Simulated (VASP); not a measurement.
# Core-hole spectrum of GaP, part 2 of 2

Aim: an X-ray absorption edge of GaP by the supercell core-hole method. The cell is of the wurtzite type, one of the forms listed for this formula. The start is a computed cell from the Materials Project.

VASP 6.6.1, plane waves and PAW; the level of theory is named at each step.

So far. Step 2 (Relaxation): At LDA, with these data sets, the largest force is down to 0.0065 eV/Å.

## 4. L2,3 edge, Wyckoff site Ga b, full hole

This step: supercell core-hole method, LDA, full hole; plane waves and PAW (Ga_d, Ga_d, P) (VASP 6.6.1).

One core electron is taken from the first atom, which POSCAR lists as a species of its own, and NELECT stays that of the neutral valence shell, so the cell is charged against a background. NBANDS covers the range above the edge. The first density still holds the charge taken from the core, which is what the BRMIX lines of the log report.

Input file INCAR:

```
SYSTEM = GaP
PREC = Accurate
ENCUT = 400
EDIFF = 1E-06
NELM = 100
ISMEAR = 0
SIGMA = 0.05
LREAL = .FALSE.
ALGO = Normal
GGA = CA
NBANDS = 264
LWAVE = .FALSE.
LCHARG = .FALSE.
ICORELEVEL = 2
CLNT = 1
CLN = 2
CLL = 1
CLZ = 1
CH_LSPEC = .TRUE.
CH_NEDOS = 1500
CH_SIGMA = 0.5
NELECT = 144
```

Input file POSCAR:

```
GaP
1.0
    7.6834377600      0.0000000000      0.0000000000
   -3.8417188800      6.6540523000      0.0000000000
    0.0000000000      0.0000000000      6.3329327300
Ga Ga P
1 7 8
Direct
    0.1666666650      0.3333333350      0.0000544900
    0.1666666650      0.8333333350      0.0000544900
    0.6666666650      0.3333333350      0.0000544900
    0.6666666650      0.8333333350      0.0000544900
    0.3333333350      0.1666666650      0.5000544900
    0.3333333350      0.6666666650      0.5000544900
    0.8333333350      0.1666666650      0.5000544900
    0.8333333350      0.6666666650      0.5000544900
    0.1666666650      0.3333333350      0.3739455100
    0.1666666650      0.8333333350      0.3739455100
    0.6666666650      0.3333333350      0.3739455100
    0.6666666650      0.8333333350      0.3739455100
    0.3333333350      0.1666666650      0.8739455100
    0.3333333350      0.6666666650      0.8739455100
    0.8333333350      0.1666666650      0.8739455100
    0.8333333350      0.6666666650      0.8739455100
```

Input file KPOINTS:

```
Automatic mesh
0
Gamma
2 2 2
0 0 0
```

Potentials, in the order of the species: Ga_d, Ga_d and P (PBE family, release 64).

On the command line:

```
$ mpirun -np 8 vasp_std
```

The program printed:

```text
[banner, memory and clock lines left out]
running    8 mpi-ranks, on    1 nodes
 distrk:  each k-point on    8 cores,    1 groups
 distr:  one band on    1 cores,    8 groups

 POSCAR found type information on POSCAR GaGaP
 POSCAR found :  3 types and      16 ions
 [... a notice as in an earlier step ...]

 [... a notice as in an earlier step ...]

 LDA part: xc-table for (Slater(with rela. corr.)+CA(PZ))
 , standard interpolation
 POSCAR, INCAR and KPOINTS ok, starting setup
 FFT: planning ... GRIDC
 FFT: planning ... GRID_SOFT
 FFT: planning ... GRID
 WAVECAR not read
 entering main loop
       N       E                     dE             d eps       ncg     rms          rms(c)
DAV:   1     0.670112814026E+03    0.67011E+03   -0.28011E+04  2432   0.720E+02
DAV:   2    -0.267641991133E+03   -0.93775E+03   -0.79233E+03  2112   0.207E+02
DAV:   3    -0.457836163196E+03   -0.19019E+03   -0.18177E+03  2872   0.738E+01
DAV:   4    -0.467052777553E+03   -0.92166E+01   -0.91345E+01  2400   0.157E+01
DAV:   5    -0.467312864165E+03   -0.26009E+00   -0.25994E+00  3256   0.262E+00BRMIX: very serious problems
 the old and the new charge density differ
 old charge density:   145.00000 new  143.99999
    0.101E+01
DAV:   6    -0.465181902162E+03    0.21310E+01   -0.32909E-01  3360   0.556E+00    0.602E+00
DAV:   7    -0.464752444348E+03    0.42946E+00   -0.30562E-01  2432   0.124E+00    0.227E+00
DAV:   8    -0.464715104619E+03    0.37340E-01   -0.10591E-01  2824   0.911E-01    0.512E-01
DAV:   9    -0.464715048990E+03    0.55629E-04   -0.17113E-02  2408   0.466E-01    0.161E-01
DAV:  10    -0.464715263403E+03   -0.21441E-03   -0.39597E-03  2888   0.182E-01    0.952E-02
DAV:  11    -0.464715340911E+03   -0.77508E-04   -0.46857E-04  2464   0.104E-01    0.196E-02
DAV:  12    -0.464715349751E+03   -0.88393E-05   -0.15330E-04  2680   0.433E-02    0.166E-02
DAV:  13    -0.464715356712E+03   -0.69615E-05   -0.71257E-05  2720   0.150E-02    0.937E-03
DAV:  14    -0.464715357039E+03   -0.32661E-06   -0.40632E-06  2184   0.875E-03
   1 F= -.46471536E+03 E0= -.46471536E+03  d E =-.557880E-11
 Starting Core_Hole_Spec
 Ending Core_Hole_Spec
```

Elapsed: 61 s, on 8 MPI ranks of AMD EPYC 7R43, shared host; peak memory 0.96 GiB; 8 min of CPU time.

Parts of OUTCAR (step 4):

```text
NELECT = 144

 ion  position               nearest neighbor table
   1  0.167  0.333  0.000-  15 2.36  14 2.36  13 2.36   9 2.37
   2  0.167  0.833  0.000-  16 2.36  13 2.36  14 2.36  10 2.37
   3  0.667  0.333  0.000-  13 2.36  16 2.36  15 2.36  11 2.37
   4  0.667  0.833  0.000-  14 2.36  15 2.36  16 2.36  12 2.37
   5  0.333  0.167  0.500-  11 2.36  10 2.36   9 2.36  13 2.37
   6  0.333  0.667  0.500-  12 2.36   9 2.36  10 2.36  14 2.37
   7  0.833  0.167  0.500-   9 2.36  12 2.36  11 2.36  15 2.37
   8  0.833  0.667  0.500-  10 2.36  11 2.36  12 2.36  16 2.37
   9  0.167  0.333  0.374-   7 2.36   6 2.36   5 2.36   1 2.37
  10  0.167  0.833  0.374-   8 2.36   5 2.36   6 2.36   2 2.37
  11  0.667  0.333  0.374-   5 2.36   8 2.36   7 2.36   3 2.37
  12  0.667  0.833  0.374-   6 2.36   7 2.36   8 2.36   4 2.37
  13  0.333  0.167  0.874-   3 2.36   2 2.36   1 2.36   5 2.37
  14  0.333  0.667  0.874-   4 2.36   1 2.36   2 2.36   6 2.37
  15  0.833  0.167  0.874-   1 2.36   4 2.36   3 2.36   7 2.37
  16  0.833  0.667  0.874-   2 2.36   3 2.36   4 2.36   8 2.37

 Found      4 irreducible k-points:

   k-points           NKPTS =      4   k-points in BZ     NKDIM =      4   number of bands    NBANDS=    264

 the core state eigenenergies are
   1-  1s -10353.7824  2s  -1329.5983  2p  -1175.3640  3s   -159.2705  3p   -109.6392

   2-  1s -10219.7010  2s  -1253.0955  2p  -1089.5628  3s   -138.8502  3p    -89.5716

   3-  1s -10219.7010  2s  -1253.0955  2p  -1089.5628  3s   -138.8502  3p    -89.5716

   4-  1s -10219.7010  2s  -1253.0955  2p  -1089.5628  3s   -138.8502  3p    -89.5716

   5-  1s -10219.6423  2s  -1253.0374  2p  -1089.5046  3s   -138.7921  3p    -89.5136

   6-  1s -10219.6423  2s  -1253.0374  2p  -1089.5046  3s   -138.7921  3p    -89.5136

   7-  1s -10219.6423  2s  -1253.0374  2p  -1089.5046  3s   -138.7921  3p    -89.5136

   8-  1s -10219.4260  2s  -1252.8209  2p  -1089.2881  3s   -138.5763  3p    -89.2978

   9-  1s  -2073.0814  2s   -163.3448  2p   -113.8080
  10-  1s  -2072.5975  2s   -162.8776  2p   -113.3392
  11-  1s  -2072.5975  2s   -162.8776  2p   -113.3392
  12-  1s  -2072.5975  2s   -162.8776  2p   -113.3392
  13-  1s  -2073.2170  2s   -163.4733  2p   -113.9372
  14-  1s  -2073.2170  2s   -163.4733  2p   -113.9372
  15-  1s  -2073.2170  2s   -163.4733  2p   -113.9372
  16-  1s  -2072.6314  2s   -162.9098  2p   -113.3716

 E-fermi :   4.8189

 k-point     1 :       0.0000    0.0000    0.0000
  band No.  band energies     occupation
    ...
     68       3.3660      2.00000
     69       3.3959      2.00000
     70       4.3080      2.00000
     71       4.5642      2.00000
     72       4.5642      2.00000
     73       5.0440      0.00000
     74       5.8669      0.00000
     75       5.8669      0.00000
     76       6.0040      0.00000
     77       6.1146      0.00000
    ...

 k-point     2 :       0.5000    0.0000    0.0000
  band No.  band energies     occupation
    ...
     68       2.5259      2.00000
     69       3.3100      2.00000
     70       3.5660      2.00000
     71       3.6844      2.00000
     72       4.0175      2.00000
     73       5.9297      0.00000
     74       6.5013      0.00000
     75       7.0192      0.00000
     76       7.0923      0.00000
     77       7.1042      0.00000
    ...

  Total      -14.4124617    -14.4124617    -16.8351269      0.0000000      0.0000000      0.0000000
  in kB      -71.3184810    -71.3184812    -83.3067734      0.0000000      0.0000000      0.0000000
  external PRESSURE =     -75.3145785 kB  Pullay stress =       0.0000000 kB

 POSITION                                       TOTAL-FORCE (eV/Angst)
 -----------------------------------------------------------------------------------
     -0.00000      2.21802      0.00035        -0.000000      0.000000      0.201852
     -1.92086      5.54504      0.00035        -0.377427     -0.217908      0.289334
      3.84172      2.21802      0.00035        -0.000000      0.435815      0.289334
      1.92086      5.54504      0.00035         0.377427     -0.217908      0.289334
      1.92086      1.10901      3.16681         0.190635     -0.110063     -0.319834
      0.00000      4.43603      3.16681         0.000000      0.220126     -0.319834
      5.76258      1.10901      3.16681        -0.190635     -0.110063     -0.319834
      3.84172      4.43603      3.16681        -0.000000      0.000000     -0.081684
     -0.00000      2.21802      2.36817        -0.000000      0.000000     -0.156796
     -1.92086      5.54504      2.36817         0.016477      0.009513      0.117038
      3.84172      2.21802      2.36817        -0.000000     -0.019026      0.117038
      1.92086      5.54504      2.36817        -0.016477      0.009513      0.117038
      1.92086      1.10901      5.53464        -0.173986      0.100451     -0.065586
      0.00000      4.43603      5.53464        -0.000000     -0.200902     -0.065586
      5.76258      1.10901      5.53464         0.173986      0.100451     -0.065586
      3.84172      4.43603      5.53464        -0.000000      0.000000     -0.026227
 -----------------------------------------------------------------------------------
    total drift:                               -0.000007      0.000006     -0.001579

  FREE ENERGIE OF THE ION-ELECTRON SYSTEM (eV)
  ---------------------------------------------------
  free  energy   TOTEN  =      -464.7153570387 eV

  energy  without entropy=     -464.7153570387  energy(sigma->0) =     -464.71535704

[... 7 parts as in an earlier step ...]

[... 2 further parts left out ...]
```

Numbers from this step:

```yaml
free_energy_toten: -464.7154 eV
fermi_energy: 4.819 eV
```

The imaginary dielectric function times 10^5 has structure finer than the step of the table below, so its rows give means over 2 eV, whole bins alone (the curve runs from 1099 to 1144 eV). Peaks (eV: height): xx 1109.5: 1.47, 1115.5: 2.05, 1119.2: 1.67, 1122.5: 2.43, 1125.1: 2.28, 1129.5: 2.42, 1133.7: 1.82; zz 1112.3: 1.40, 1115.5: 2.05, 1119.4: 1.63, 1125.0: 2.62, 1130.5: 2.14, 1134.0: 2.13, 1137.2: 1.53.

Smoothed further by a Gaussian, to a width of roughly 1 to 1.2 eV in all; heights scale with one over the cell volume; the energy axis is the program's own, and the fall at its high end is where NBANDS ends. Table of imaginary dielectric function times 10^5 by photon energy; means over each step:

| photon energy (eV) | xx | zz |
| --- | --- | --- |
| 1102 | 0.0258 | 0.0369 |
| 1104 | 0.727 | 0.751 |
| 1106 | 1.03 | 0.989 |
| 1108 | 1.08 | 1.16 |
| 1110 | 1.23 | 1.06 |
| 1112 | 0.995 | 1.19 |
| 1114 | 0.998 | 0.983 |
| 1116 | 1.84 | 1.73 |
| 1118 | 1.26 | 1.22 |
| 1120 | 1.20 | 1.41 |
| 1122 | 1.91 | 1.64 |
| 1124 | 1.94 | 2.05 |
| 1126 | 1.90 | 2.09 |
| 1128 | 1.50 | 1.61 |
| 1130 | 2.19 | 1.98 |
| 1132 | 1.60 | 1.35 |
| 1134 | 1.66 | 1.89 |
| 1136 | 1.15 | 1.13 |
| 1138 | 0.667 | 0.823 |
| 1140 | 0.0217 | 0.0109 |
| 1142 | 0 | 0 |

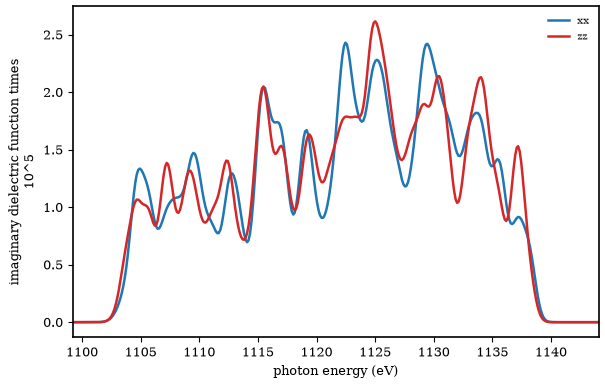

Imaginary dielectric function times 10^5 against photon energy.

The smoothed xx curve reaches a tenth of its top at about 1103 eV.

## 5. L2,3 edge, Wyckoff site Ga b, no hole

This step: supercell core-hole method, LDA, no hole; plane waves and PAW (Ga_d, Ga_d, P) (VASP 6.6.1).

With CLZ = 0 the final states feel no hole, which shows what the hole does. NBANDS covers the range above the edge.

Changes to INCAR since step 4:

```diff
@@ -17,3 +17,3 @@
 CLL = 1
-CLZ = 1
+CLZ = 0
 CH_LSPEC = .TRUE.
@@ -21,2 +21 @@
 CH_SIGMA = 0.5
-NELECT = 144
```

POSCAR is that of step 4.

KPOINTS is that of step 4.

On the command line:

```
$ mpirun -np 8 vasp_std
```

The program printed:

```text
[... set-up lines as in an earlier step ...]
 entering main loop
       N       E                     dE             d eps       ncg     rms          rms(c)
DAV:   1     0.104030241935E+04    0.10403E+04   -0.27707E+04  2432   0.696E+02
DAV:   2     0.111600689788E+03   -0.92870E+03   -0.78053E+03  2112   0.197E+02
DAV:   3    -0.761086233873E+02   -0.18771E+03   -0.17918E+03  2856   0.725E+01
DAV:   4    -0.856912972212E+02   -0.95827E+01   -0.94899E+01  2392   0.156E+01
DAV:   5    -0.859527480207E+02   -0.26145E+00   -0.26129E+00  3288   0.263E+00    0.998E+00
DAV:   6    -0.836216915950E+02    0.23311E+01   -0.35828E-01  3368   0.591E+00    0.596E+00
DAV:   7    -0.832417670248E+02    0.37992E+00   -0.34312E-01  2440   0.111E+00    0.234E+00
DAV:   8    -0.832082138670E+02    0.33553E-01   -0.10540E-01  2640   0.890E-01    0.482E-01
DAV:   9    -0.832079667906E+02    0.24708E-03   -0.15353E-02  2480   0.466E-01    0.166E-01
DAV:  10    -0.832078830835E+02    0.83707E-04   -0.30812E-03  2712   0.138E-01    0.832E-02
DAV:  11    -0.832079768905E+02   -0.93807E-04   -0.47319E-04  2568   0.633E-02    0.518E-02
DAV:  12    -0.832079671106E+02    0.97799E-05   -0.50019E-05  2616   0.412E-02    0.258E-02
DAV:  13    -0.832079683491E+02   -0.12385E-05   -0.28590E-05  3760   0.122E-02    0.596E-03
DAV:  14    -0.832079682612E+02    0.87832E-07   -0.13576E-06  2360   0.478E-03
   1 F= -.83207968E+02 E0= -.83207968E+02  d E =-.262917E-16
 Starting Core_Hole_Spec
 Ending Core_Hole_Spec
```

Elapsed: 67 s, on 8 MPI ranks; peak memory 1 GiB.

From OUTCAR (step 5):

```text
   NELECT =     144.0000    total number of electrons

 the core state eigenenergies are
   1-  1s -10219.7174  2s  -1253.1278  2p  -1089.5929  3s   -138.9085  3p    -89.6314

   2-  1s -10219.7175  2s  -1253.1280  2p  -1089.5931  3s   -138.9085  3p    -89.6315

   3-  1s -10219.7175  2s  -1253.1280  2p  -1089.5931  3s   -138.9085  3p    -89.6315

   4-  1s -10219.7175  2s  -1253.1280  2p  -1089.5931  3s   -138.9085  3p    -89.6315

   5-  1s -10219.7175  2s  -1253.1279  2p  -1089.5930  3s   -138.9085  3p    -89.6315

   6-  1s -10219.7175  2s  -1253.1279  2p  -1089.5930  3s   -138.9085  3p    -89.6315

   7-  1s -10219.7175  2s  -1253.1279  2p  -1089.5930  3s   -138.9085  3p    -89.6315

   8-  1s -10219.7175  2s  -1253.1280  2p  -1089.5931  3s   -138.9086  3p    -89.6315

   9-  1s  -2072.7180  2s   -163.0545  2p   -113.5115
  10-  1s  -2072.7180  2s   -163.0545  2p   -113.5115
  11-  1s  -2072.7180  2s   -163.0545  2p   -113.5115
  12-  1s  -2072.7180  2s   -163.0545  2p   -113.5115
  13-  1s  -2072.7180  2s   -163.0545  2p   -113.5115
  14-  1s  -2072.7180  2s   -163.0545  2p   -113.5115
  15-  1s  -2072.7180  2s   -163.0545  2p   -113.5115
  16-  1s  -2072.7180  2s   -163.0545  2p   -113.5115

 E-fermi :   4.8445

 k-point     1 :       0.0000    0.0000    0.0000
  band No.  band energies     occupation
    ...
     68       3.3253      2.00000
     69       3.3253      2.00000
     70       4.3641      2.00000
     71       4.5563      2.00000
     72       4.5563      2.00000
     73       5.7479      0.00000
     74       5.9136      0.00000
     75       5.9136      0.00000
     76       5.9136      0.00000
     77       6.2021      0.00000
    ...

  Total       -4.4081391     -4.4081391     -6.6657580      0.0000000     -0.0000000     -0.0000000
  in kB      -21.8131913    -21.8131914    -32.9847703      0.0000000     -0.0000000     -0.0000000
  external PRESSURE =     -25.5370510 kB  Pullay stress =       0.0000000 kB

 POSITION                                       TOTAL-FORCE (eV/Angst)
 -----------------------------------------------------------------------------------
     -0.00000      2.21802      0.00035        -0.000000      0.000000     -0.000544
     -1.92086      5.54504      0.00035         0.000010      0.000006     -0.000542
      3.84172      2.21802      0.00035         0.000000     -0.000012     -0.000542
      1.92086      5.54504      0.00035        -0.000010      0.000006     -0.000542
      1.92086      1.10901      3.16681        -0.000008      0.000005     -0.000534
      0.00000      4.43603      3.16681         0.000000     -0.000009     -0.000534
      5.76258      1.10901      3.16681         0.000008      0.000005     -0.000534
      3.84172      4.43603      3.16681         0.000000     -0.000000     -0.000527
     -0.00000      2.21802      2.36817        -0.000000      0.000000      0.000536
     -1.92086      5.54504      2.36817         0.000002      0.000001      0.000541
      3.84172      2.21802      2.36817        -0.000000     -0.000003      0.000541
      1.92086      5.54504      2.36817        -0.000002      0.000001      0.000541
      1.92086      1.10901      5.53464        -0.000004      0.000002      0.000535
      0.00000      4.43603      5.53464        -0.000000     -0.000004      0.000535
      5.76258      1.10901      5.53464         0.000004      0.000002      0.000535
      3.84172      4.43603      5.53464         0.000000     -0.000000      0.000532
 -----------------------------------------------------------------------------------
    total drift:                               -0.000010      0.000008     -0.000996

  FREE ENERGIE OF THE ION-ELECTRON SYSTEM (eV)
  ---------------------------------------------------
  free  energy   TOTEN  =       -83.2079682612 eV

  energy  without entropy=      -83.2079682612  energy(sigma->0) =      -83.20796826

[... 9 parts as in an earlier step ...]

[... 4 further parts left out ...]
```

Numbers from this step:

```yaml
free_energy_toten: -83.2080 eV
fermi_energy: 4.845 eV
pressure: -2.554 GPa
```

The imaginary dielectric function times 10^5 has structure finer than the step of the table below, so its rows give means over 2.5 eV, whole bins alone (the curve runs from 1101 to 1145 eV). Peaks (eV: height): xx 1109.73: 3.26, 1117.10: 3.52, 1119.37: 2.59, 1122.77: 3.69, 1126.06: 3.90, 1130.25: 3.75, 1133.77: 3.23; zz 1109.39: 2.99, 1112.68: 2.71, 1115.97: 3.54, 1119.48: 2.86, 1126.17: 4.06, 1129.46: 3.51, 1134.22: 3.37.

Smoothed further by a Gaussian, to a width of roughly 1 to 1.2 eV in all; heights scale with one over the cell volume; the energy axis is the program's own, and the fall at its high end is where NBANDS ends. Table of imaginary dielectric function times 10^5 by photon energy; means over each step:

| photon energy (eV) | xx | zz |
| --- | --- | --- |
| 1102.5 | 0.0139 | 0.0163 |
| 1105.0 | 1.46 | 1.45 |
| 1107.5 | 1.93 | 2.02 |
| 1110.0 | 2.75 | 2.54 |
| 1112.5 | 1.99 | 2.17 |
| 1115.0 | 2.18 | 2.22 |
| 1117.5 | 2.64 | 2.37 |
| 1120.0 | 2.02 | 2.41 |
| 1122.5 | 3.00 | 2.60 |
| 1125.0 | 3.37 | 3.45 |
| 1127.5 | 2.36 | 2.74 |
| 1130.0 | 3.39 | 3.26 |
| 1132.5 | 2.83 | 2.44 |
| 1135.0 | 2.53 | 2.72 |
| 1137.5 | 0.986 | 1.30 |
| 1140.0 | 0.0367 | 0.0457 |
| 1142.5 | 0 | 0 |

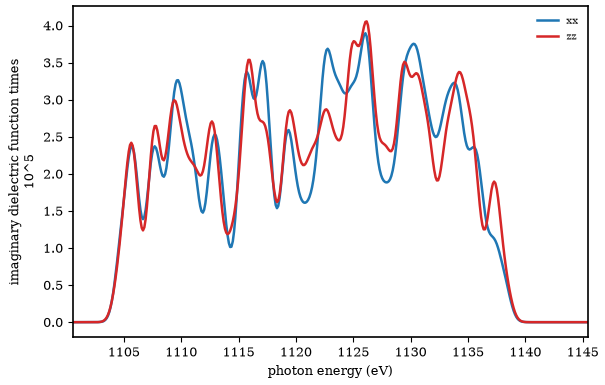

Imaginary dielectric function times 10^5 against photon energy.

The smoothed xx curve reaches a tenth of its top at about 1104 eV.

## 6. Summary

This step: supercell core-hole method, LDA; plane waves and PAW (VASP 6.6.1).

No new run; the numbers come from the runs before.

Core-hole runs:

| site | hole | cost (core minutes) |
| --- | --- | --- |
| Ga b | full hole | 8.13 |
| Ga b | no hole | 8.93 |

## 7. Summary of results

```yaml
l2_3_edge_of_ga_b_full_hole: xx reaches a tenth of its top at 1103.4 eV on the program's axis; share within the next 5 eV of the next 20 eV: 19 %
l2_3_edge_of_ga_b_no_hole: xx reaches a tenth of its top at 1104.1 eV on the program's axis; share within the next 5 eV of the next 20 eV: 20 %
```

**Reading.** The Ga L2,3 edge, for light polarised along x, reaches a tenth of its top at 1103.4 eV on the program's axis. That mark passes over any weaker pre-edge, and only dipole transitions enter. In the charged run (full hole) weight just under or at the onset may be a state bound to the hole or the highest filled band counted as a final state; this wasn't checked, so onset and share of that run are in doubt. Share of the first 20 eV of absorption that lies within 5 eV of the onset: 20 % with no hole and 19 % with full hole. Measured from each run's own onset, the share hardly changes. One site of the element was run (Wyckoff letter b). With 16 atoms and a 2×2×2 mesh the peak shapes still carry the imprint of the mesh, and the holes are close enough to feel one another. The fall at the high end is where NBANDS ends. The method knows neither the spin-orbit splitting of the core shell nor multiplets, so the measured edge has more structure; for so heavy an atom the two spin-orbit partners are separate edges, far apart. The other core electrons stay frozen, so neither the program's energy axis nor the change of TOTEN is an excitation energy; spectra are aligned at the onset when set beside measurement. Not tabulated here, as repeats of values shown or as unfit to read for their mesh, reference level or band range: gaps (L2,3 edge, relaxation, supercell without a hole); pressures of a box with vacuum or a charge (L2,3 edge); core levels (L2,3 edge).

[Lines on the potential files, build, host, timing and source positions are cut from VASP's logs without a mark.]

[Logs are printed without paths, hosts, clocks, repeated set-up lines and the standing remarks that a program may print on its own settings, such as how far it seeks lower states.]

[Hosts, paths, dates, database ids (printed as entryN), source tags and the programs' standing remarks are cut or masked in the printed files.]
